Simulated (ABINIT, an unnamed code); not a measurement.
**Converging GW for KRb2InF6 (Fm-3m) in ABINIT**

Aim: raise bands and screening cutoff together for KRb2InF6 (Fm-3m) and follow gap and time.

Method: LDA and many-body steps on it, plane waves, in ABINIT 10.8.3.

## (1) The structure

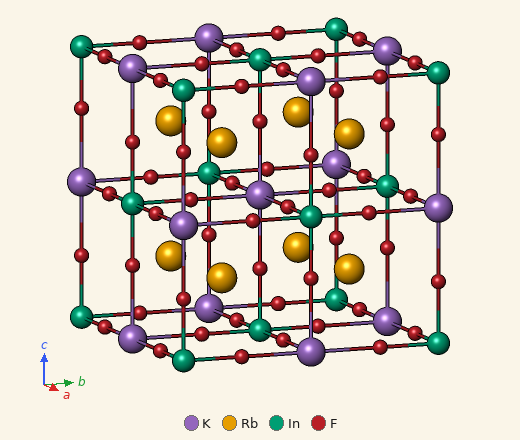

The starting structure, seen slightly off an axis (potassium purple, rubidium orange, indium teal, fluorine red). This picture shows the conventional cell, with its axes. Some periodic images of atoms are drawn too.

Coordinates:

```cif
data_structure
_symmetry_space_group_name_H-M 'P 1'
_symmetry_Int_Tables_number 1
_cell_length_a 6.4283
_cell_length_b 6.4283
_cell_length_c 6.4283
_cell_angle_alpha 60.000
_cell_angle_beta 60.000
_cell_angle_gamma 60.000
_cell_volume 187.84
loop_
_atom_site_label
_atom_site_type_symbol
_atom_site_fract_x
_atom_site_fract_y
_atom_site_fract_z
_atom_site_occupancy
K1 K 0.50000 0.50000 0.50000 1
Rb2 Rb 0.25000 0.25000 0.25000 1
Rb3 Rb 0.75000 0.75000 0.75000 1
In4 In 0.00000 0.00000 0.00000 1
F5 F 0.22800 0.22800 0.77200 1
F6 F 0.77200 0.77200 0.22800 1
F7 F 0.77200 0.22800 0.22800 1
F8 F 0.22800 0.77200 0.77200 1
F9 F 0.22800 0.77200 0.22800 1
F10 F 0.77200 0.22800 0.77200 1
```

The cell and positions come from the Crystallography Open Database and are kept as given unless a step says otherwise.

## (2) Empty states on the mesh, 2×2×2 mesh, 472 bands

This step: ABINIT 10.8.3; DFT, LDA, plane waves, norm-conserving pseudopotentials.

The sums over transitions need many empty states on a uniform mesh; this step solves for them.

run.abi reads:

```
acell 3*1.0 Angstrom
rprim 
  -0.000000000000 4.545515000000 4.545515000000
  4.545515000000 -0.000000000000 4.545515000000
  4.545515000000 4.545515000000 -0.000000000000
ntypat 4
znucl 19 37 49 9
natom 10
typat 1 2 2 3 4 4 4 4 4 4
xred 
  0.500000000000 0.500000000000 0.500000000000
  0.250000000000 0.250000000000 0.250000000000
  0.750000000000 0.750000000000 0.750000000000
  0.000000000000 -0.000000000000 -0.000000000000
  0.228000000000 0.228000000000 0.772000000000
  0.772000000000 0.772000000000 0.228000000000
  0.772000000000 0.228000000000 0.228000000000
  0.228000000000 0.772000000000 0.772000000000
  0.228000000000 0.772000000000 0.228000000000
  0.772000000000 0.228000000000 0.772000000000
pp_dirpath "pseudos"
pseudos "K.upf, Rb.upf, In.upf, F.upf"
ecut 36
ngkpt 2 2 2
nshiftk 1
shiftk 0 0 0
kptopt 1
chksymbreak 0
iscf -2
irdden 1
istwfk *1
nband 472
nbdbuf 42
tolwfr 1e-09
nstep 60
prtvol 0
indata_prefix "in"
outdata_prefix "out"
tmpdata_prefix "tmp"
```

Started as:

```console
OMP_NUM_THREADS=2 mpirun -n 3 abinit run.abi > log
```

Numbers of over 12 decimals in the logs are rounded to 6 here.

The log of the run:

```text
.Version 10.8.3 of ABINIT. v10.8.2 released Aug 2026.

 Symmetries : space group Fm -3 m (#225); Bravais cF (face-center cubic)
[... echo of the input left out ...]
== DATASET  1 ==================================================================
-   mpi_nproc: 3, omp_nthreads: 2 (-1 if OMP is not activated)

--- !DatasetInfo
iteration_state: {dtset: 1, }
dimensions: {natom: 10, nkpt: 3, mband: 472, nsppol: 1, nspinor: 1, nspden: 1, mpw: 13107, }
cutoff_energies: {ecut:  36.0, pawecutdg:  -1.0, }
[...]
3.46560    3.46562    3.46568    3.47604    3.47622    3.49701    3.49716    3.49746
   3.50732    3.50945    3.51467    3.51925    3.52262    3.53140    3.53614    3.53994
 prteigrs : prtvol=0 or 1, do not print more k-points.

== END DATASET(S) ==============================================================
================================================================================

 -outvars: echo values of variables after computation  --------
            nband         472
             nkpt           3
          spgroup         225
 [... the other variables as echoed above ...]

 Calculation completed.
```

Run time: 7.5 min. Hardware: 3 MPI ranks of Intel Xeon 6975P-C (Granite Rapids), shared host; peak memory 0.81 GiB.

This step gave:

```yaml
gap: 5.266 eV
k_of_the_valence_top: 0.5, 0, 0
k_of_the_conduction_bottom: 0, 0, 0
least_direct_gap: 5.358 eV
k_points_computed: 3
lowest_point_of_the_top_converged_band_above_the_valence_top: 90.6147 eV
```

On this mesh the gap is 5.266 eV.

The density comes from a self-consistent run that is not shown.

## (3) Screening, 2×2×2 mesh, 93 bands, screening to 76.2 eV

The RPA dielectric matrix is built and inverted for each q.

This step: RPA screening on LDA, plane waves, norm-conserving pseudopotentials.

Changes to run.abi since step 2:

```diff
@@ -28,10 +28,11 @@
 chksymbreak 0
-iscf -2
-irdden 1
 istwfk *1
-nband 472
-nbdbuf 42
-tolwfr 1e-09
-nstep 60
-prtvol 0
+occopt 1
+irdwfk 1
+optdriver 3
+nband 93
+ecuteps 2.8
+inclvkb 2
+awtr 1
+symchi 1
 indata_prefix "in"
```

Started as:

```console
OMP_NUM_THREADS=1 mpirun -n 8 abinit run.abi > log
```

The log of the run:

```text
.Version 10.8.3 of ABINIT. v10.8.2 released Aug 2026.

 Symmetries : space group Fm -3 m (#225); Bravais cF (face-center cubic)
[... echo of the input left out ...]
== DATASET  1 ==================================================================
-   mpi_nproc: 8, omp_nthreads: 1 (-1 if OMP is not activated)

--- !DatasetInfo
iteration_state: {dtset: 1, }
dimensions: {natom: 10, nkpt: 3, mband: 93, nsppol: 1, nspinor: 1, nspden: 1, mpw: 13107, }
cutoff_energies: {ecut:  36.0, pawecutdg:  -1.0, }
electrons: {nelect:   9.00000000E+01, charge:   0.00000000E+00, occopt:   1.00000000E+00, tsmear:   1.00000000E-02, }

 SCREENING: Calculation of the susceptibility and dielectric matrices

 Based on a program developped by R.W. Godby, V. Olevano, G. Onida, and L. Reining.
 Incorporated in ABINIT by V. Olevano, G.-M. Rignanese, and M. Torrent.
.Using double precision arithmetic ; gwpc =  8

[... cell and pseudopotentials left out ...]
--------------------------------------------------------------------------------

 ==== K-mesh for the wavefunctions ====
 Number of points in the irreducible wedge :     3
[... list of points left out ...]
 Together with 48 symmetry operations and time-reversal symmetry
 yields     8 points in the full Brillouin Zone.

 ==== Q-mesh for the screening function ====
 Number of points in the irreducible wedge :     3
[... list of points left out ...]
 Together with 48 symmetry operations and time-reversal symmetry
 yields     8 points in the full Brillouin Zone.

 setmesh: FFT mesh size selected  =    45x   45x   45
          total number of points  =        91125

 vcoul_init : cutoff-mode = AUXILIARY_FUNCTION
 q-points for optical limit:   1
     1)      0.000010    0.000020    0.000030

- screening: taking advantage of time-reversal symmetry
- Maximum band index for partially occupied states nbvw = 45
- Remaining bands to be divided among processors   nbcw = 48
- Number of bands treated by each node ~6

 Number of electrons calculated from density =   90.0000; Expected =   90.0000
 average of density, n =  0.071001
 r_s =    1.4981
 omega_plasma =   25.7033 [eV]

 calculating chi0 at frequencies [eV] :
  1    0.000000E+00    0.000000E+00
  2    0.000000E+00    2.570330E+01

--------------------------------------------------------------------------------
  q-point number  1        q = ( 0.000000, 0.000000, 0.000000) [r.l.u.]
--------------------------------------------------------------------------------
[... chi0 elements left out ...]
 For q-point:  0.000010 0.000020 0.000030
  dielectric constant =   2.0055
  dielectric constant without local fields =   2.1704

  Average fulfillment of the sum rule on Im[epsilon] for q-point    1 :     23.05  [%]
[... wings left out ...]
  q-point number  2        q = ( 0.500000, 0.000000, 0.000000) [r.l.u.]
--------------------------------------------------------------------------------
[... chi0 elements left out ...]
  Average fulfillment of the sum rule on Im[epsilon] for q-point    2 :     28.13  [%]

 [... 1 further q-points ...]
```

Run time: 24 s. Hardware: 8 MPI ranks; peak memory 4.1 GiB; 3.1 min of CPU time.

Numbers from this step:

```
ε∞ with local fields, on this mesh, along the program's q direction : 2.006
the same without local fields                                       : 2.170
plasma frequency                                                    : 25.70 eV
plane waves in the screening matrix                                 : 283
```

Local fields lower ε∞ by 8 %. On a Γ-centred mesh this coarse the value itself is usually too large, while a short band sum pulls it down.

## (4) 93 bands, 76.2 eV

The self-energy is evaluated for the states that the input lists, and the levels follow from it, in one-shot runs by the linearised quasiparticle equation.

This step: G0W0 on LDA, plane waves, norm-conserving pseudopotentials.

Changes to run.abi since step 3:

```diff
@@ -31,8 +31,17 @@
 irdwfk 1
-optdriver 3
+optdriver 4
 nband 93
+gwcalctyp 0
+ecutsigx 36
+symsigma 1
+nkptgw 2
+kptgw 
+  0.5000000000 0.0000000000 0.0000000000
+  0.0000000000 0.0000000000 0.0000000000
+bdgw 
+  44 47
+  43 48
 ecuteps 2.8
-inclvkb 2
-awtr 1
-symchi 1
+irdscr 1
+ppmodel 1
 indata_prefix "in"
```

The log of the run:

```text
.Version 10.8.3 of ABINIT. v10.8.2 released Aug 2026.

 Symmetries : space group Fm -3 m (#225); Bravais cF (face-center cubic)
[... echo of the input left out ...]
== DATASET  1 ==================================================================
-   mpi_nproc: 8, omp_nthreads: 1 (-1 if OMP is not activated)

--- !DatasetInfo
iteration_state: {dtset: 1, }
dimensions: {natom: 10, nkpt: 3, mband: 93, nsppol: 1, nspinor: 1, nspden: 1, mpw: 13107, }
cutoff_energies: {ecut:  36.0, pawecutdg:  -1.0, }
electrons: {nelect:   9.00000000E+01, charge:   0.00000000E+00, occopt:   1.00000000E+00, tsmear:   1.00000000E-02, }

 SIGMA: Calculation of the GW corrections

 Based on a program developped by R.W. Godby, V. Olevano, G. Onida, and L. Reining.
 Incorporated in ABINIT by V. Olevano, G.-M. Rignanese, and M. Torrent.
.Using double precision arithmetic ; gwpc =  8

[... cell and pseudopotentials left out ...]
--------------------------------------------------------------------------------

 ==== K-mesh for the wavefunctions ====
 Number of points in the irreducible wedge :     3
[... list of points left out ...]
 Together with 48 symmetry operations and time-reversal symmetry
 yields     8 points in the full Brillouin Zone.

 ==== Q-mesh for screening function ====
 Number of points in the irreducible wedge :     3
[... list of points left out ...]
 Together with 48 symmetry operations and time-reversal symmetry
 yields     8 points in the full Brillouin Zone.

 vcoul_init : cutoff-mode = AUXILIARY_FUNCTION
 q-points for optical limit:   1
     1)      0.000010    0.000020    0.000030
 setmesh: FFT mesh size selected  =    72x   72x   72
          total number of points  =       373248

 Number of electrons calculated from density =   90.0000; Expected =   90.0000
 average of density, n =  0.071001
 r_s =    1.4981
 omega_plasma =   25.7033 [eV]

 === KS Band Gaps ===
  >>>> For spin  1
   Minimum direct gap =   5.3583 [eV], located at k-point      :   0.0000  0.0000  0.0000
   Fundamental gap    =   5.2661 [eV], Top of valence bands at :   0.5000  0.0000  0.0000
                                       Bottom of conduction at :   0.0000  0.0000  0.0000
 SIGMA fundamental parameters:
 PLASMON POLE MODEL  1
 number of plane-waves for SigmaX                13107
 number of plane-waves for SigmaC and W            283
 number of plane-waves for wavefunctions         13107
 number of bands                                    93
 number of independent spin polarizations            1
 number of spinorial components                      1
 number of k-points in IBZ                           3
 number of q-points in IBZ                           3
 number of symmetry operations                      48
 number of k-points in BZ                            8
 number of q-points in BZ                            8
 number of frequencies for dSigma/dE                 9
 frequency step for dSigma/dE [eV]                0.25
 number of omega for Sigma on real axis              0
 max omega for Sigma on real axis  [eV]           0.00
 zcut for avoiding poles [eV]                     0.10

 EPSILON^-1 parameters (SCR file):
 dimension of the eps^-1 matrix on file            283
 dimension of the eps^-1 matrix used               283
 number of plane-waves for wavefunctions         13107
 number of bands                                    93
 number of q-points in IBZ                           3
 number of frequencies                               2
 number of real frequencies                          1
 number of imag frequencies                          1

 matrix elements of self-energy operator (all in [eV])

 Perturbative Calculation

--- !SelfEnergy_ee
iteration_state: {dtset: 1, }
kpoint     : [   0.500,    0.000,    0.000, ]
spin       : 1
KS_gap     :    6.662
QP_gap     :   11.455
Delta_QP_KS:    4.794
data: !SigmaeeData |
     Band     E0 <VxcDFT>   SigX SigC(E0)      Z dSigC/dE  Sig(E)    E-E0       E
       44  -1.439 -23.263 -30.029   4.629   0.808  -0.238 -24.990  -1.727  -3.166
       45  -1.439 -23.263 -30.029   4.629   0.808  -0.238 -24.990  -1.727  -3.166
       46   5.222 -15.623 -10.574  -1.548   0.876  -0.142 -12.556   3.067   8.289
       47   6.491 -10.257  -5.455  -1.994   0.893  -0.120  -7.750   2.507   8.998

--- !SelfEnergy_ee
iteration_state: {dtset: 1, }
kpoint     : [   0.000,    0.000,    0.000, ]
spin       : 1
KS_gap     :    5.358
QP_gap     :    9.837
Delta_QP_KS:    4.478
data: !SigmaeeData |
     Band     E0 <VxcDFT>   SigX SigC(E0)      Z dSigC/dE  Sig(E)    E-E0       E
       43  -1.531 -22.100 -29.597   5.116   0.795  -0.259 -23.992  -1.892  -3.423
       44  -1.531 -22.100 -29.597   5.116   0.795  -0.259 -23.992  -1.892  -3.423
       45  -1.531 -22.100 -29.597   5.116   0.795  -0.259 -23.992  -1.892  -3.423
       46   3.827 -11.717  -6.952  -1.866   0.892  -0.121  -9.130   2.586   6.413
       47   7.409  -8.254  -3.378  -1.923   0.906  -0.104  -5.578   2.676  10.085
       48   7.409  -8.254  -3.378  -1.923   0.906  -0.104  -5.578   2.676  10.085

== END DATASET(S) ==============================================================
================================================================================

 -outvars: echo values of variables after computation  --------
           etotal      0.0000000000E+00
            nband          93
             nkpt           3
          spgroup         225
 [... the other variables as echoed above ...]

 Calculation completed.
```

Wall time 8 s (8 MPI ranks); peak memory 2.9 GiB; 61 s of CPU time.

Numbers from this step:

```
G0W0 gap on the points computed              : 9.579 eV
starting gap on the mesh                     : 5.266 eV
k of the valence top                         : 0.5, 0, 0
k of the conduction bottom                   : 0, 0, 0
Z at the valence top                         : 0.808
Z at the conduction bottom                   : 0.892
least direct G0W0 gap on the computed points : 9.836 eV
```

The gap on the mesh goes from 5.27 eV to 9.58 eV, a correction of +4.31 eV.

## (5) Screening, 2×2×2 mesh, 202 bands, screening to 141.5 eV

This step: RPA screening on LDA, plane waves, norm-conserving pseudopotentials.

Changes to run.abi since step 4:

```diff
@@ -31,17 +31,8 @@
 irdwfk 1
-optdriver 4
-nband 93
-gwcalctyp 0
-ecutsigx 36
-symsigma 1
-nkptgw 2
-kptgw 
-  0.5000000000 0.0000000000 0.0000000000
-  0.0000000000 0.0000000000 0.0000000000
-bdgw 
-  44 47
-  43 48
-ecuteps 2.8
-irdscr 1
-ppmodel 1
+optdriver 3
+nband 202
+ecuteps 5.2
+inclvkb 2
+awtr 1
+symchi 1
 indata_prefix "in"
```

The log of the run:

```text
.Version 10.8.3 of ABINIT. v10.8.2 released Aug 2026.

 Symmetries : space group Fm -3 m (#225); Bravais cF (face-center cubic)
[... echo of the input left out ...]
== DATASET  1 ==================================================================
-   mpi_nproc: 8, omp_nthreads: 1 (-1 if OMP is not activated)

--- !DatasetInfo
iteration_state: {dtset: 1, }
dimensions: {natom: 10, nkpt: 3, mband: 202, nsppol: 1, nspinor: 1, nspden: 1, mpw: 13107, }
cutoff_energies: {ecut:  36.0, pawecutdg:  -1.0, }
electrons: {nelect:   9.00000000E+01, charge:   0.00000000E+00, occopt:   1.00000000E+00, tsmear:   1.00000000E-02, }

 SCREENING: Calculation of the susceptibility and dielectric matrices

 Based on a program developped by R.W. Godby, V. Olevano, G. Onida, and L. Reining.
 Incorporated in ABINIT by V. Olevano, G.-M. Rignanese, and M. Torrent.
.Using double precision arithmetic ; gwpc =  8

[... cell and pseudopotentials left out ...]
--------------------------------------------------------------------------------

 ==== K-mesh for the wavefunctions ====
 Number of points in the irreducible wedge :     3
[... list of points left out ...]
 Together with 48 symmetry operations and time-reversal symmetry
 yields     8 points in the full Brillouin Zone.

 ==== Q-mesh for the screening function ====
 Number of points in the irreducible wedge :     3
[... list of points left out ...]
 Together with 48 symmetry operations and time-reversal symmetry
 yields     8 points in the full Brillouin Zone.

 setmesh: FFT mesh size selected  =    45x   45x   45
          total number of points  =        91125

 vcoul_init : cutoff-mode = AUXILIARY_FUNCTION
 q-points for optical limit:   1
     1)      0.000010    0.000020    0.000030

- screening: taking advantage of time-reversal symmetry
- Maximum band index for partially occupied states nbvw = 45
- Remaining bands to be divided among processors   nbcw = 157
- Number of bands treated by each node ~19

 Number of electrons calculated from density =   90.0000; Expected =   90.0000
 average of density, n =  0.071001
 r_s =    1.4981
 omega_plasma =   25.7033 [eV]

 calculating chi0 at frequencies [eV] :
  1    0.000000E+00    0.000000E+00
  2    0.000000E+00    2.570330E+01

--------------------------------------------------------------------------------
  q-point number  1        q = ( 0.000000, 0.000000, 0.000000) [r.l.u.]
--------------------------------------------------------------------------------
[... chi0 elements left out ...]
 For q-point:  0.000010 0.000020 0.000030
  dielectric constant =   2.0731
  dielectric constant without local fields =   2.2823

  Average fulfillment of the sum rule on Im[epsilon] for q-point    1 :     46.38  [%]
[... wings left out ...]
  q-point number  2        q = ( 0.500000, 0.000000, 0.000000) [r.l.u.]
--------------------------------------------------------------------------------
[... chi0 elements left out ...]
  Average fulfillment of the sum rule on Im[epsilon] for q-point    2 :     50.97  [%]

 [... 1 further q-points ...]
```

Wall time 71 s (8 MPI ranks); peak memory 4.7 GiB.

This step gave:

```yaml
eps_infinity_with_local_fields_on_this_mesh_along_the_program_s_q_direction: 2.073
the_same_without_local_fields: 2.282
plasma_frequency: 25.70 eV
plane_waves_in_the_screening_matrix: 725
```

(Continued in part 2 of 2.)

[Paths, hosts, dates, memory and timing lines, banners, echoed tables and standing remarks are left out of the program output.]

[Logs are printed without paths, hosts, clocks, repeated set-up lines and the standing remarks that a program may print on its own settings, such as how far it seeks lower states.]

[Runs of the session that timed out or met a known fault of the program may be left out.]

[Hosts, paths, dates, database ids (printed as entryN), source tags and the programs' standing remarks are cut or masked in the printed files.]

[G0W0 gaps are taken among the corrected bands and points alone; a level outside them can change the order at an edge.]

[Where the unnamed code stands beside ABINIT at settings called matched, ABINIT's density can come from a denser mesh and the files from another edition; pairs whose starting gaps differed by over 0.03 eV were left out, so agreement reads better than it is.]
